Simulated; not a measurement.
**C₃H₁₀MoN₂O₂: a spread of methods and bases**

How do the results and run time of C₃H₁₀MoN₂O₂ respond when the settings are drawn wide?

The runs use an electronic-structure code, Gaussian basis; the settings change from run to run.

**1. The geometry**

An earlier PBE0-D4 in a triple-zeta def2 set relaxation fixed the geometry. Mo takes a core potential in def2 sets; no spin-orbit term is included.

18 atoms, charge 0, spin multiplicity 1.

Atoms are counted from 1 here; the program's logs count them from 0.

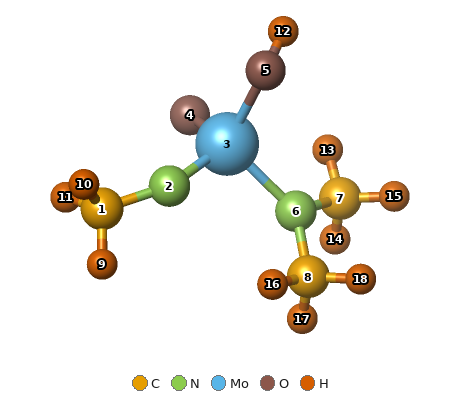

The geometry (carbon amber, nitrogen green, molybdenum blue, oxygen brown, hydrogen orange); atoms are numbered from 1 in the order of the file.

**2. RPBE/def2-TZVP**

Set apart from the defaults: multiplicity 3, coordinates scaled by 1.25, D3(BJ) with three-body dispersion.

in.yaml reads:

```yaml
crystal:
  periodic: [false, false, false]
  atoms:
    - {symbol: C, position_ang: [0.203324, -2.460368, 2.997364]}
    - {symbol: N, position_ang: [0.628122, -1.204955, 1.816987]}
    - {symbol: Mo, position_ang: [0.443489, 0.806061, 1.036352]}
    - {symbol: O, position_ang: [-0.987615, 1.945685, 2.097309]}
    - {symbol: O, position_ang: [2.609229, 1.803145, 1.141454]}
    - {symbol: N, position_ang: [-0.277924, 0.543295, -1.246062]}
    - {symbol: C, position_ang: [-0.996595, 1.967837, -2.095950]}
    - {symbol: C, position_ang: [-0.265893, -0.952045, -2.252246]}
    - {symbol: H, position_ang: [-0.245796, -3.578133, 2.345333]}
    - {symbol: H, position_ang: [1.309125, -2.822717, 3.719029]}
    - {symbol: H, position_ang: [-0.771835, -2.045386, 3.865210]}
    - {symbol: H, position_ang: [2.680797, 2.999966, 1.206167]}
    - {symbol: H, position_ang: [-1.046653, 3.058378, -1.276059]}
    - {symbol: H, position_ang: [-2.278576, 1.696443, -2.504319]}
    - {symbol: H, position_ang: [-0.258970, 2.302574, -3.203485]}
    - {symbol: H, position_ang: [0.246412, -1.994876, -1.544318]}
    - {symbol: H, position_ang: [-1.536986, -1.274832, -2.660293]}
    - {symbol: H, position_ang: [0.499470, -0.776072, -3.377846]}
basis:
  gaussian: {orbitals: def2-TZVP}
magnetization: {spin_polarized: true, initial_magnetization: 2}
hamiltonian: {xc: {name: RPBE}, dispersion: d3bjatm}
output: {forces: true}
```

Run with:

```sh
$ dft run in.yaml --threads 4 --pin off --events-out ev --progress --plain --max-ram 66560MiB --backend cuda --devices 0, --max-vram 37GiB
```

The program printed:

```text
Functional definition: RPBE
  name "RPBE"
  cite "Hammer, Hansen & Nørskov, Phys. Rev. B 59, 7413 (1999) doi:10.1103/PhysRevB.59.7413"
  cite "Perdew, Burke & Ernzerhof, Phys. Rev. Lett. 77, 3865 (1996) doi:10.1103/PhysRevLett.77.3865"
  parameter kappa = 0.804
  parameter beta = 0.06672455060314922
  exchange = rpbe_x(kappa = kappa, mu = beta*pi^2/3)
  correlation = pbe_c(beta = beta)
1900 factors; their error is unknown
mean field evaluation 1: about -12150.3578 eV, gradient 1.0e2 eV
mean field evaluation 2: about -11468.0545 eV, gradient 3.2e2 eV
mean field evaluation 4: about -11801.2477 eV, gradient 2.1e2 eV
mean field evaluation 8: about -12196.0566 eV, gradient 1.1e0 eV
mean field evaluation 16: about -12196.0933 eV, gradient 1.1e-3 eV
mean field evaluation 32: about -12191.3476 eV, gradient 2.5e1 eV
mean field evaluation 64: about -12195.8229 eV, gradient 4.7e0 eV
mean field evaluation 96: about -12195.7620 eV, gradient 3.5e0 eV
mean field evaluation 128: about -12196.0610 eV, gradient 1.1e0 eV
mean field -12196.09326696 eV, -448.1981607519 hartree, gradient 2.7e-6 eV, S^2 2.185078; 10 other end points of the search recorded, 0 dependent functions left out
the calculation of the forces begins
reference -12196.09335699 eV, -448.1981640603 hartree; 37, 35 occupied and 280, 282 virtual orbitals, 1900 factors
Total energy: -12198.01346994 eV, -448.2687269097 hartree
Atom 0 at     0.203324    -2.460368     2.997364 Å, force    -0.405821    -0.038845     0.433843 eV/Å
Atom 1 at     0.628122    -1.204955     1.816987 Å, force    -0.640133     1.706586     0.011679 eV/Å
Atom 2 at     0.443489     0.806061     1.036352 Å, force    -2.783677    -0.699893     5.209829 eV/Å
Atom 3 at    -0.987615     1.945685     2.097309 Å, force     4.640211    -3.358184    -3.773912 eV/Å
Atom 4 at     2.609229     1.803145     1.141454 Å, force    -1.777243     3.469975    -0.066332 eV/Å
Atom 5 at    -0.277924     0.543295    -1.246062 Å, force    -1.034770     0.037123    -2.258271 eV/Å
Atom 6 at    -0.996595     1.967837    -2.095950 Å, force    -0.418585     0.669961    -0.662938 eV/Å
Atom 7 at    -0.265893    -0.952045    -2.252246 Å, force     0.027691    -0.626198    -0.688584 eV/Å
Atom 8 at    -0.245796    -3.578133     2.345333 Å, force     1.382581     3.502665     1.722748 eV/Å
Atom 9 at     1.309125    -2.822717     3.719029 Å, force    -3.198160     1.299191    -2.333053 eV/Å
Atom 10 at    -0.771835    -2.045386     3.865210 Å, force     2.915403    -1.137923    -2.651257 eV/Å
Atom 11 at     2.680797     2.999966     1.206167 Å, force    -0.761382    -4.973368    -0.296394 eV/Å
Atom 12 at    -1.046653     3.058378    -1.276059 Å, force     0.317292    -3.578885    -2.195347 eV/Å
Atom 13 at    -2.278576     1.696443    -2.504319 Å, force     3.892311     0.556385     1.300053 eV/Å
Atom 14 at    -0.258970     2.302574    -3.203485 Å, force    -2.072432    -1.216146     3.339019 eV/Å
Atom 15 at     0.246412    -1.994876    -1.544318 Å, force    -1.547757     3.468964    -1.865412 eV/Å
Atom 16 at    -1.536986    -1.274832    -2.660293 Å, force     3.730975     1.199373     1.351393 eV/Å
Atom 17 at     0.499470    -0.776072    -3.377846 Å, force    -2.266502    -0.280780     3.422935 eV/Å
Dipole moment:    -0.327055    -0.340659    -1.214853 e Å
```

Wall time 17 s (1 × H100 (card shared with other runs) with 4 threads of AMD EPYC 7R13, shared host); peak host memory 1.1 GiB.

Largest force 6.859 eV/Å, dipole 6.26 D, ⟨S²⟩ 2.185. The spin excess of 0.19 shows a contaminated determinant.

**3. B2PLYP/def2-TZVPD**

in.yaml reads:

```yaml
crystal:
  periodic: [false, false, false]
  atoms:
    - {symbol: C, position_ang: [0.162659, -1.968294, 2.397891]}
    - {symbol: N, position_ang: [0.502497, -0.963964, 1.453590]}
    - {symbol: Mo, position_ang: [0.354791, 0.644849, 0.829081]}
    - {symbol: O, position_ang: [-0.790092, 1.556548, 1.677847]}
    - {symbol: O, position_ang: [2.087383, 1.442516, 0.913163]}
    - {symbol: N, position_ang: [-0.222339, 0.434636, -0.996850]}
    - {symbol: C, position_ang: [-0.797276, 1.574270, -1.676760]}
    - {symbol: C, position_ang: [-0.212715, -0.761636, -1.801797]}
    - {symbol: H, position_ang: [-0.196637, -2.862506, 1.876267]}
    - {symbol: H, position_ang: [1.047300, -2.258173, 2.975223]}
    - {symbol: H, position_ang: [-0.617468, -1.636309, 3.092168]}
    - {symbol: H, position_ang: [2.144637, 2.399973, 0.964934]}
    - {symbol: H, position_ang: [-0.837322, 2.446702, -1.020848]}
    - {symbol: H, position_ang: [-1.822860, 1.357155, -2.003455]}
    - {symbol: H, position_ang: [-0.207176, 1.842059, -2.562788]}
    - {symbol: H, position_ang: [0.197130, -1.595901, -1.235454]}
    - {symbol: H, position_ang: [-1.229589, -1.019866, -2.128234]}
    - {symbol: H, position_ang: [0.399576, -0.620858, -2.702277]}
basis:
  gaussian: {orbitals: def2-TZVPD}
hamiltonian: {xc: {name: B2PLYP}}
output: {forces: true}
```

Launched as before.

The program printed:

```text
Functional definition: B2PLYP
  name "B2PLYP"
  cite "Grimme, J. Chem. Phys. 124, 034108 (2006) doi:10.1063/1.2148954"
  cite "Becke, Phys. Rev. A 38, 3098 (1988) doi:10.1103/PhysRevA.38.3098"
  cite "Lee, Yang & Parr, Phys. Rev. B 37, 785 (1988) doi:10.1103/PhysRevB.37.785"
  parameter a = 0.53
  parameter c = 0.27
  exchange = (1 - a)*b88_x + a*exact_x
  correlation = (1 - c)*lyp_c + c*(mp2_os + mp2_ss)
2808 factors; integrals over basis functions are off by at most 1.1e-3 eV
mean field evaluation 1: about -12162.7699 eV, gradient 1.1e2 eV
mean field evaluation 2: about -12162.9033 eV, gradient 1.1e2 eV
mean field evaluation 4: about -12180.0466 eV, gradient 4.0e1 eV
mean field evaluation 8: about -12183.2032 eV, gradient 7.7e-1 eV
mean field evaluation 16: about -12183.2204 eV, gradient 9.7e-3 eV
mean field -12183.22035927 eV, -447.7250901198 hartree, gradient 7.8e-6 eV, S^2 0.000000; 0 other end points of the search recorded, 0 dependent functions left out
7 core orbitals not correlated: weight in the atoms' cores, before any rotation towards them, 1.000 or more for the frozen orbitals, at most 0.000 for the correlated occupied ones
reference -12183.22061138 eV, -447.7250993846 hartree; 29, 29 occupied and 359, 359 virtual orbitals, 2808 factors
second order -66.80741186 eV of doubles, -0.00000000 eV of singles
the calculation of the forces begins
Total energy: -12201.25861258 eV, -448.3879837021 hartree
Atom 0 at     0.162659    -1.968294     2.397891 Å, force    -0.070919    -0.435516     0.309870 eV/Å
Atom 1 at     0.502497    -0.963964     1.453590 Å, force     0.156785    -1.060157     0.330471 eV/Å
Atom 2 at     0.354791     0.644849     0.829081 Å, force     0.679285     0.369462    -0.951223 eV/Å
Atom 3 at    -0.790092     1.556548     1.677847 Å, force    -1.167538     0.855222     0.887653 eV/Å
Atom 4 at     2.087383     1.442516     0.913163 Å, force     0.589151     0.073688     0.070098 eV/Å
Atom 5 at    -0.222339     0.434636    -0.996850 Å, force    -0.081513    -0.081891    -0.200984 eV/Å
Atom 6 at    -0.797276     1.574270    -1.676760 Å, force    -0.162237     0.293557    -0.192601 eV/Å
Atom 7 at    -0.212715    -0.761636    -1.801797 Å, force    -0.010641    -0.295894    -0.231356 eV/Å
Atom 8 at    -0.196637    -2.862506     1.876267 Å, force     0.011263     0.052511     0.035591 eV/Å
Atom 9 at     1.047300    -2.258173     2.975223 Å, force    -0.057694     0.026452    -0.026642 eV/Å
Atom 10 at    -0.617468    -1.636309     3.092168 Å, force     0.044187     0.002097    -0.045027 eV/Å
Atom 11 at     2.144637     2.399973     0.964934 Å, force     0.054436     0.220199     0.008229 eV/Å
Atom 12 at    -0.837322     2.446702    -1.020848 Å, force     0.008527    -0.042745    -0.042675 eV/Å
Atom 13 at    -1.822860     1.357155    -2.003455 Å, force     0.042191     0.008712     0.003059 eV/Å
Atom 14 at    -0.207176     1.842059    -2.562788 Å, force    -0.030662    -0.013277     0.038607 eV/Å
Atom 15 at     0.197130    -1.595901    -1.235454 Å, force    -0.019338     0.032607    -0.037003 eV/Å
Atom 16 at    -1.229589    -1.019866    -2.128234 Å, force     0.044686     0.006092     0.004976 eV/Å
Atom 17 at     0.399576    -0.620858    -2.702277 Å, force    -0.029968    -0.011120     0.038955 eV/Å
Dipole moment:    -0.101427    -0.186586    -0.383642 e Å
```

Run time: 7 s. Hardware: 1 × H100 (card shared with other runs) with 4 threads of AMD EPYC 7R13, shared host; peak host memory 2.8 GiB.

Largest force 1.698 eV/Å, dipole 2.11 D.

**4. r2SCANh/x2c-TZVPPall**

This run has charge +1, multiplicity 2, a grid of angular degree 11, D4 dispersion.

Changes to in.yaml since step 3:

```diff
@@ -22,4 +22,6 @@
 basis:
-  gaussian: {orbitals: def2-TZVPD}
-hamiltonian: {xc: {name: B2PLYP}}
+  gaussian: {orbitals: x2c-TZVPPall, final_grid: {core_spheres: 5, valence_spheres: 4, degree: 11}}
+total_charge: 1
+magnetization: {spin_polarized: true, initial_magnetization: 1}
+hamiltonian: {xc: {name: r2SCANh}, dispersion: d4}
 output: {forces: true}
```

The command is unchanged.

The program printed:

```text
Functional definition: r2SCANh
  name "r2SCANh"
  cite "Bursch, Neugebauer, Ehlert & Grimme, J. Chem. Phys. 156, 134105 (2022) doi:10.1063/5.0086040"
  cite "Furness, Kaplan, Ning, Perdew & Sun, J. Phys. Chem. Lett. 11, 8208 (2020) doi:10.1021/acs.jpclett.0c02405"
  cite "Furness, Kaplan, Ning, Perdew & Sun, J. Phys. Chem. Lett. 11, 9248 (2020) doi:10.1021/acs.jpclett.0c03077"
  parent r2scan
  parameter a = 0.1
  parameter k0 = 0.174
  parameter k1 = 0.065
  parameter a1 = 4.9479
  exchange = (1 - a)*r2scan_x(k0 = k0, k1 = k1, a1 = a1) + a*exact_x
  correlation = r2scan_c
2305 factors; their error is unknown
mean field evaluation 1: about -120481.7209 eV, gradient 9.3e1 eV
mean field evaluation 2: about -120273.9421 eV, gradient 2.6e2 eV
mean field evaluation 4: about -120501.6014 eV, gradient 5.1e1 eV
mean field evaluation 8: about -120512.3111 eV, gradient 2.6e0 eV
mean field evaluation 16: about -120512.4136 eV, gradient 4.4e-1 eV
mean field evaluation 32: about -120512.4141 eV, gradient 1.2e-4 eV
mean field -120512.41408172 eV, -4428.7495312550 hartree, gradient 1.9e-5 eV, S^2 0.785932; 6 other end points of the search recorded, 0 dependent functions left out
the calculation of the forces begins
reference -120512.41410210 eV, -4428.7495320039 hartree; 50, 49 occupied and 386, 387 virtual orbitals, 2305 factors
Total energy: -120512.54212049 eV, -4428.7542365932 hartree
Relativity: scalar
Atom 0 at     0.162659    -1.968294     2.397891 Å, force     0.295399    -0.103830     0.173622 eV/Å
Atom 1 at     0.502497    -0.963964     1.453590 Å, force    -0.290674    -0.389081     0.282760 eV/Å
Atom 2 at     0.354791     0.644849     0.829081 Å, force     1.031573     1.356252     2.714131 eV/Å
Atom 3 at    -0.790092     1.556548     1.677847 Å, force     0.453573    -0.472341    -0.515500 eV/Å
Atom 4 at     2.087383     1.442516     0.913163 Å, force    -0.763333    -0.622115    -0.299157 eV/Å
Atom 5 at    -0.222339     0.434636    -0.996850 Å, force    -1.107642    -0.300073    -2.552808 eV/Å
Atom 6 at    -0.797276     1.574270    -1.676760 Å, force    -0.268281     0.578992     0.123596 eV/Å
Atom 7 at    -0.212715    -0.761636    -1.801797 Å, force     0.576073    -0.428256    -0.013244 eV/Å
Atom 8 at    -0.196637    -2.862506     1.876267 Å, force    -0.025166     0.105058    -0.035360 eV/Å
Atom 9 at     1.047300    -2.258173     2.975223 Å, force    -0.057504     0.049952    -0.079478 eV/Å
Atom 10 at    -0.617468    -1.636309     3.092168 Å, force    -0.038399     0.073362    -0.156036 eV/Å
Atom 11 at     2.144637     2.399973     0.964934 Å, force     0.138319     0.233703     0.135037 eV/Å
Atom 12 at    -0.837322     2.446702    -1.020848 Å, force     0.032128    -0.123758     0.022253 eV/Å
Atom 13 at    -1.822860     1.357155    -2.003455 Å, force     0.254492    -0.180708     0.051592 eV/Å
Atom 14 at    -0.207176     1.842059    -2.562788 Å, force    -0.036001    -0.206408     0.035516 eV/Å
Atom 15 at     0.197130    -1.595901    -1.235454 Å, force    -0.094517     0.080912    -0.017544 eV/Å
Atom 16 at    -1.229589    -1.019866    -2.128234 Å, force     0.072158     0.241363     0.080232 eV/Å
Atom 17 at     0.399576    -0.620858    -2.702277 Å, force    -0.172197     0.106976     0.050388 eV/Å
Dipole moment:    -0.323093    -0.348813    -1.008841 e Å
```

It took 10 s on 1 × H100 (card shared with other runs) with 4 threads of AMD EPYC 7R13, shared host; peak host memory 1.2 GiB.

Largest force 3.205 eV/Å, ⟨S²⟩ 0.786.

**5. B2PLYP/def2-mTZVP**

Changes to in.yaml since step 4:

```diff
@@ -22,6 +22,3 @@
 basis:
-  gaussian: {orbitals: x2c-TZVPPall, final_grid: {core_spheres: 5, valence_spheres: 4, degree: 11}}
-total_charge: 1
-magnetization: {spin_polarized: true, initial_magnetization: 1}
-hamiltonian: {xc: {name: r2SCANh}, dispersion: d4}
-output: {forces: true}
+  gaussian: {orbitals: def2-mTZVP}
+hamiltonian: {xc: {name: B2PLYP}}
```

Run with:

```sh
$ dft run in.yaml --threads 4 --pin off --events-out ev --progress --plain --max-ram 66560MiB --backend cpu
```

The program printed:

```text
Functional definition: B2PLYP
  name "B2PLYP"
  cite "Grimme, J. Chem. Phys. 124, 034108 (2006) doi:10.1063/1.2148954"
  cite "Becke, Phys. Rev. A 38, 3098 (1988) doi:10.1103/PhysRevA.38.3098"
  cite "Lee, Yang & Parr, Phys. Rev. B 37, 785 (1988) doi:10.1103/PhysRevB.37.785"
  parameter a = 0.53
  parameter c = 0.27
  exchange = (1 - a)*b88_x + a*exact_x
  correlation = (1 - c)*lyp_c + c*(mp2_os + mp2_ss)
2001 factors; integrals over basis functions are off by at most 1.1e-3 eV
mean field evaluation 1: about -12160.8487 eV, gradient 1.1e2 eV
mean field evaluation 2: about -12161.0049 eV, gradient 1.1e2 eV
mean field evaluation 4: about -12178.2481 eV, gradient 4.0e1 eV
mean field evaluation 8: about -12181.4408 eV, gradient 7.0e-1 eV
mean field evaluation 16: about -12181.4519 eV, gradient 7.1e-3 eV
mean field -12181.45191170 eV, -447.6601008703 hartree, gradient 3.8e-6 eV, S^2 0.000000; 0 other end points of the search recorded, 0 dependent functions left out
7 core orbitals not correlated: weight in the atoms' cores, before any rotation towards them, 1.000 or more for the frozen orbitals, at most 0.000 for the correlated occupied ones
reference -12181.45216414 eV, -447.6601101474 hartree; 29, 29 occupied and 170, 170 virtual orbitals, 2001 factors
second order -56.00975810 eV of doubles, -0.00000000 eV of singles
Total energy: -12196.57479883 eV, -448.2158567217 hartree
```

Run time: 8 s. Hardware: 4 threads of AMD EPYC 7R13, shared host.

**6. r2SCAN0/def2-TZVP**

Changes to in.yaml since step 5:

```diff
@@ -22,3 +22,3 @@
 basis:
-  gaussian: {orbitals: def2-mTZVP}
-hamiltonian: {xc: {name: B2PLYP}}
+  gaussian: {orbitals: def2-TZVP}
+hamiltonian: {xc: {name: r2SCAN0}}
```

Run with:

```sh
$ dft run in.yaml --threads 4 --pin off --events-out ev --progress --plain --max-ram 66560MiB --backend cuda --devices 0, --max-vram 37GiB
```

The program printed:

```text
Functional definition: r2SCAN0
  name "r2SCAN0"
  cite "Bursch, Neugebauer, Ehlert & Grimme, J. Chem. Phys. 156, 134105 (2022) doi:10.1063/5.0086040"
  cite "Furness, Kaplan, Ning, Perdew & Sun, J. Phys. Chem. Lett. 11, 8208 (2020) doi:10.1021/acs.jpclett.0c02405"
  cite "Furness, Kaplan, Ning, Perdew & Sun, J. Phys. Chem. Lett. 11, 9248 (2020) doi:10.1021/acs.jpclett.0c03077"
  parent r2scan
  parameter a = 0.25
  parameter k0 = 0.174
  parameter k1 = 0.065
  parameter a1 = 4.9479
  exchange = (1 - a)*r2scan_x(k0 = k0, k1 = k1, a1 = a1) + a*exact_x
  correlation = r2scan_c
1970 factors; their error is unknown
mean field evaluation 1: about -12179.6881 eV, gradient 1.2e2 eV
mean field evaluation 2: about -12042.6225 eV, gradient 3.0e2 eV
mean field evaluation 4: about -12202.1658 eV, gradient 3.0e1 eV
mean field evaluation 8: about -12203.8140 eV, gradient 5.9e-1 eV
mean field evaluation 16: about -12203.8907 eV, gradient 2.0e-3 eV
mean field -12203.89067232 eV, -448.4847101137 hartree, gradient 5.0e-5 eV, S^2 0.000000; 0 other end points of the search recorded, 0 dependent functions left out
reference -12203.89069048 eV, -448.4847107809 hartree; 36, 36 occupied and 281, 281 virtual orbitals, 1970 factors
Total energy: -12203.89069048 eV, -448.4847107809 hartree
```

Wall time 5.5 s (1 × H100 (card shared with other runs) with 4 threads of AMD EPYC 7R13, shared host).

**7. PBE0-DH/cc-pVTZ-DK**

Changes to in.yaml since step 6:

```diff
@@ -22,3 +22,3 @@
 basis:
-  gaussian: {orbitals: def2-TZVP}
-hamiltonian: {xc: {name: r2SCAN0}}
+  gaussian: {orbitals: cc-pVTZ-DK}
+hamiltonian: {xc: {name: PBE0-DH}}
```

Launched as before.

The program printed:

```text
Functional definition: PBE0-DH
  name "PBE0-DH"
  cite "Brémond & Adamo, J. Chem. Phys. 135, 024106 (2011) doi:10.1063/1.3604569"
  cite "Perdew, Burke & Ernzerhof, Phys. Rev. Lett. 77, 3865 (1996) doi:10.1103/PhysRevLett.77.3865"
  parameter a = 1/2
  parameter c = 1/8
  exchange = (1 - a)*pbe_x + a*exact_x
  correlation = (1 - c)*pbe_c + c*(mp2_os + mp2_ss)
2590 factors; integrals over basis functions are off by at most 8.6e-4 eV
mean field evaluation 1: about -120473.8054 eV, gradient 9.9e1 eV
mean field evaluation 2: about -120473.9289 eV, gradient 9.9e1 eV
mean field evaluation 4: about -120488.2311 eV, gradient 3.9e1 eV
mean field evaluation 8: about -120490.9685 eV, gradient 1.4e0 eV
mean field evaluation 16: about -120490.9774 eV, gradient 5.6e-3 eV
mean field -120490.97740812 eV, -4427.9617480305 hartree, gradient 9.7e-6 eV, S^2 0.000000; 0 other end points of the search recorded, 0 dependent functions left out
21 core orbitals not correlated: weight in the atoms' cores, before any rotation towards them, 1.000 or more for the frozen orbitals, at most 0.000 for the correlated occupied ones
reference -120490.97744714 eV, -4427.9617494647 hartree; 29, 29 occupied and 377, 377 virtual orbitals, 2590 factors
second order -70.46119492 eV of doubles, -0.00000000 eV of singles
Total energy: -120499.78509651 eV, -4428.2854246088 hartree
Relativity: scalar
```

Run time: 8 s. Hardware: 1 × H100 (card shared with other runs) with 4 threads of AMD EPYC 7R13, shared host; peak host memory 2.2 GiB.

(Part 1 of 2 ends here.)
